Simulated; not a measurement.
# Charge state 0 of S_i (6-fold void) in ZnS (F-43m), part 2 of 2

How does the lattice of ZnS (F-43m) respond to S_i (6-fold void) at charge 0, and which states lie at the filling edge? The model is a cell of 54 host atoms with 1 S put in.

Plane-wave PAW DFT, r2SCAN; relaxation and single points of a defect supercell.

So far: The starting structure; Geometry, r2SCAN.

### Step 3. Single point on the relaxed structure

Level of this step: plane-wave PAW DFT, r2SCAN; single point of a neutral defect supercell on the structure relaxed with r2SCAN; PAW set soft_1.

Defect states can disperse in a cell of this size, so the energy is taken again at a 2×2×2 shifted mesh, on the relaxed structure. This run also reports how far each state near the gap is spread.

The sampling is now a 2×2×2 shifted mesh.

File q0.point/input.yaml:

```yaml
crystal:
  checkpoint: "../q0.relax.run"
  host: checkpoint
basis:
  ecutwfc: 500
  xc_grid: 2
hamiltonian:
  xc: r2scan
  pseudopotentials: { kind: paw, paw: { folder: soft_1 } }
kpoints:
  mp_grid: { grid: [2, 2, 2], shift: [0.5, 0.5, 0.5] }
scf:
  occupations: { method: fermi_dirac, width: 0.01 }
  max_iter: 60
output:
  forces: true
  eigenvalues: true
  charged_corrections:
    epsilon: 6.09
    static_epsilon: 9.21
    defect_position: [0.125, 0.291667, 0.791667]
  eigenstates: { localisation: true }
  populations: true
  band_densities: [{ bands: [v1, v1] }, { bands: [c1, c1] }]
  write_density: true
  write_potential: true
  volumetric_format: npy
checkpoint:
  read: "../q0.relax.run"
  write: "../q0.point.run"
  compress: false
  write_wavefunctions: false
  write_every: 100000
```

On the command line:

```bash
> dft run input.yaml --threads 8 --pin off --max-ram 15073MiB --backend cpu --events-out ev --progress --plain --runs-dir out
```

Numbers of over 12 decimals in the logs are rounded to 6 here.

The log of the run:

```text
[...]
crystal.checkpoint: the structure is that of <dir>, a `relax` run, at its step 21: its result, under r2scan at a charge of 0 e; 55 atoms read, 0 with a starting moment; crystal.structure_sha256 for this input is
[...]
Crystal: 55 atoms, lattice volume = 1057.178 Å³
Basis set: ecut = 500 eV, 26813 PW (Γ), exchange–correlation on 180×180×180 points (8 copies of the dense FFT grid, shifted against one another)
Bands: 301, of which v1, the nominal top of the filled ones, is band 246 counted from 1 (245 counted from 0)
Symmetry: 1 space group operations
[...]
k-points: 4 of 8 (time reversal used)
[...]
SCF iter   9: F=-115206.231847 eV  HF=-115206.231847 eV  |F-HF|=2.62e-10  |Δ(HF+E_count)|=   3.38e-8  Δρ=1.39e-6  dr2=2.01e-8  dr2_τ=4.26e-10  ethr=2.03e-11  ⟨swp⟩=9.0  Hψ=8643  notcnv=0
SCF 1 converged in 9 iterations: F = -115206.231847 eV  dr2 = 2.01e-8
[...]
SCF converged after 9 iterations
Free energy (F): -115206.231847 eV
[...]
Internal energy: -115206.231847 eV  (E = F + TS)
E sigma→0 (E₀):  -115206.231847 eV
Fermi energy:    7.621875 eV
[...]
--- Forces (eV/Å), atoms counted from 1 ---
  atom   1  Zn     0.02522590     0.04208255     0.01233559
  atom   2  S     -0.02318744    -0.01664180    -0.02195323
  [... 1 atom left out ...]
  atom   4  S     -0.09703162    -0.07222883     0.06278013
  [... 1 atom left out ...]
  atom   6  S     -0.03708830    -0.02708174    -0.02268059
  atom   7  Zn     0.02264865     0.01983878     0.00819285
  [... 2 atoms left out ...]
  atom  10  S     -0.02044734    -0.02215408    -0.01632121
  atom  11  Zn     0.00811042     0.01767536     0.03520686
  [... 5 atoms left out ...]
  atom  17  Zn     0.02162788     0.02035646     0.01794783
  [... 1 atom left out ...]
  atom  19  Zn     0.02078567     0.02687549     0.03046272
  [... 9 atoms left out ...]
  atom  29  Zn     0.00179778     0.00808150     0.01121489
  [... 12 atoms left out ...]
  atom  42  S     -0.22891992     0.08563937     0.26388277
  [... 12 atoms left out ...]
  atom  55  S      0.23836097     0.01962713    -0.25312341
  max |Σ_I F_I| component: 8.18e-4 eV/Å
--- Band table (eV) ---
[...]
[... further k-points left out ...]
--- Löwdin populations: 55 sites ---
  site symbol       q [e]
     0     Zn     10.6624
     1      S      7.1337
  [... 1 atom left out ...]
     3      S      7.1106
  [... 1 atom left out ...]
     5      S      7.1033
     6     Zn     10.6622
  [... 2 atoms left out ...]
     9      S      7.1333
    10     Zn     10.6651
  [... 5 atoms left out ...]
    16     Zn     10.6714
  [... 1 atom left out ...]
    18     Zn     10.6740
  [... 9 atoms left out ...]
    28     Zn     10.6742
  [... 12 atoms left out ...]
    41      S      6.6308
  [... 12 atoms left out ...]
    54      S      6.6316
  spilling = 0.010772 (of n_electrons = 492.000000)
--- Band densities, each state counted as filled ---
  window                                       electrons  max residual (eV)  cut levels
  bands: [v1, v1]                               2.000000             3.0e-9           0
  bands: [c1, c1]                               2.000000             3.9e-4           0
```

The job ended after 2.3 min (8 threads of Arm Neoverse V1, shared host; peak memory 7.4 GiB).

Under r2SCAN at a 2×2×2 shifted mesh the largest force component on this structure is 0.26 eV/Å, so it isn't at rest in these settings.

From eigenstates.tsv, first k-point; energies on the run's zero. The participation number counts the atoms that a state is spread over, of 55; bands count from 0.

| spin | band | energy (eV) | occupation | participation | largest share on | share |
| --- | --- | --- | --- | --- | --- | --- |
| both | 240 | 5.228 | 2.00 | 39.5 | S34 | 0.05 |
| both | 241 | 5.274 | 2.00 | 42.3 | S18 | 0.05 |
| both | 242 | 5.633 | 2.00 | 40.1 | S14 | 0.04 |
| both | 243 | 5.684 | 2.00 | 42.2 | S18 | 0.04 |
| both | 244 | 5.915 | 2.00 | 7.2 | S42 | 0.29 |
| both | 245 | 6.193 | 2.00 | 5.3 | S55 | 0.34 |
| both | 246 | 8.902 | 0.00 | 52.6 | Zn7 | 0.02 |
| both | 247 | 9.626 | 0.00 | 48.6 | Zn7 | 0.03 |
| both | 248 | 9.704 | 0.00 | 44.8 | Zn43 | 0.04 |
| both | 249 | 9.793 | 0.00 | 38.7 | S55 | 0.06 |
| both | 250 | 9.861 | 0.00 | 43.4 | Zn39 | 0.05 |

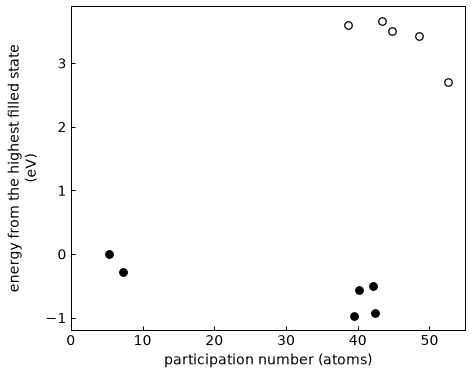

States next to the filling edge at the first k-point: energy against spread. Filled marks are occupied, open marks empty.

Under r2SCAN at the first k-point of a 2×2×2 shifted mesh, the highest filled state is spread over 5 of 55 atoms, and the lowest empty one, 2.71 eV above it, is spread over 53 of 55 atoms.

Valence electrons by atom (Löwdin), nearest atoms first, with the excess over far atoms of the same element, which can also hold differences between inequivalent host sites (the log counts sites from 0):

```
atom  distance from the centre (Å)  electrons  excess
 S55                          1.47      6.632  -0.499
Zn29                          2.19     10.674   0.001
  S6                          2.26      7.103  -0.027
  S4                          2.34      7.111  -0.020
 Zn7                          2.47     10.662  -0.011
Zn11                          2.47     10.665  -0.008
 S42                          3.02      6.631  -0.500
Zn17                          3.49     10.671  -0.002
```

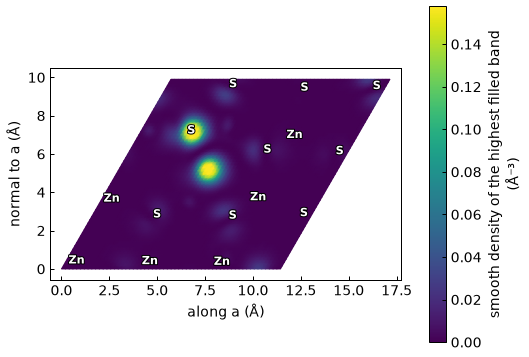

Smooth density of the highest filled band in the ac plane at fractional y = 0.292, through the centre, with atoms of S and Zn within 0.45 Å of it.

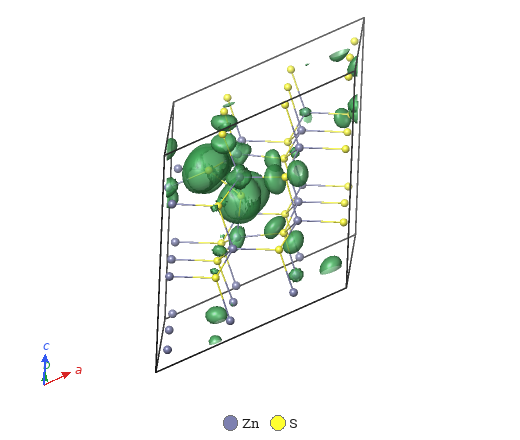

Surface of smooth density of the highest filled band = 0.01 Å⁻³, which holds about 70 % of the integral of its size. Bonds to atoms that aren't drawn are left out.

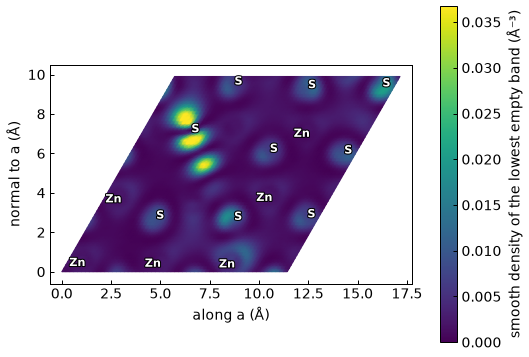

Smooth density of the lowest empty band in the ac plane at fractional y = 0.292, through the centre, with atoms of S and Zn within 0.45 Å of it.

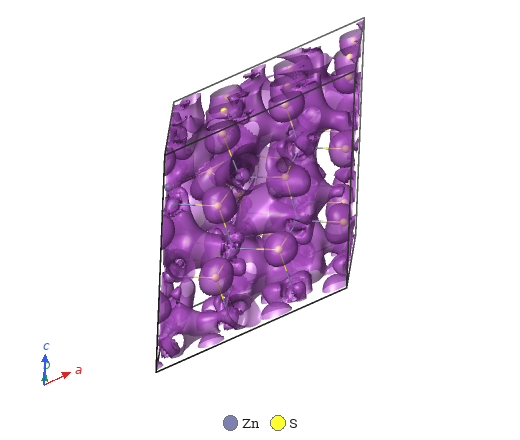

Surface of smooth density of the lowest empty band = 0.0018 Å⁻³, which holds about 70 % of the integral of its size. Bonds to atoms that aren't drawn are left out.

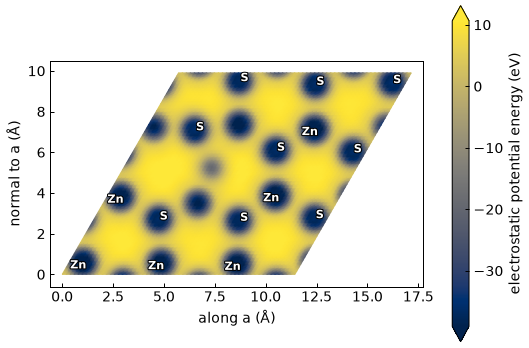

Electrostatic potential energy in the ac plane at fractional y = 0.292, through the centre, with atoms of S and Zn within 0.45 Å of it. With pseudopotentials it is smooth inside the atoms' cores, unlike the true potential.

From the caveats of place-levels on the r2SCAN run of this state at a 2×2×2 shifted mesh, each cut to its opening words:

- charge 0: the far atoms show a dipole or second moment of the defect's charge, for which the correction takes or leaves out 0.09 eV: further moments aren't read, and the [...]

### Step 4. What came out

| Item | Value |
| --- | --- |
| charge | 0 |
| total moment | none, the run has no spin polarisation |
| energy gained in the first finished relaxation of this state as set up | 5.59 eV, from the start as set up |
| largest displacement from the places given at the start | 1.46 Å |
| neighbours of S55 | S 2.08, Zn 2.23, Zn 2.36, Zn 2.80, S 2.91, S 3.23, S 3.29 Å |
| highest filled state at the first k-point | spread over 5 of 55 atoms |
| lowest empty state at the first k-point | 2.71 eV above it, spread over 53 of 55 atoms |

What this shows: At charge 0 the cell relaxes by 5.59 eV from its start (a figure that depends in part on that start) in its first finished relaxation; after the last one (r2SCAN) atoms stand up to 1.46 Å from the places given at the start; at the first k-point the highest filled state is spread over 5 of 55 atoms and the lowest empty one lies 2.71 eV above it. place-levels (r2SCAN) holds charge 0 at 0 μB, and puts (+1/0) at 0.28 eV and (0/−1) at 3.34 eV (no change of the lowest state) above the valence top, with a gap of 2.70 eV. The energy fell by 5.593 eV from the randomly displaced start; against the sites as typed, S55 ends farthest off, by 1.46 Å, once the mean shift is taken out. S55 ends 1.47 Å from where it was put, so the defect's name tells the start alone. What this leaves open: r2SCAN makes the gap too small and tends to spread out bound carriers; force components of up to 0.26 eV/Å remain in a run at the final settings.

[Logs are printed without paths, hosts, clocks, repeated set-up lines and the standing remarks that a program may print on its own settings, such as how far it seeks lower states.]

[Hosts, paths, dates, database ids (printed as entryN), source tags and the programs' standing remarks are cut or masked in the printed files.]

[A defect's name tells the site on which it was built; relaxed atoms can leave that site.]

[For some hosts the program warned that the k-mesh of the response run may be too coarse for force constants and the static dielectric constant; such warnings are not shown here.]
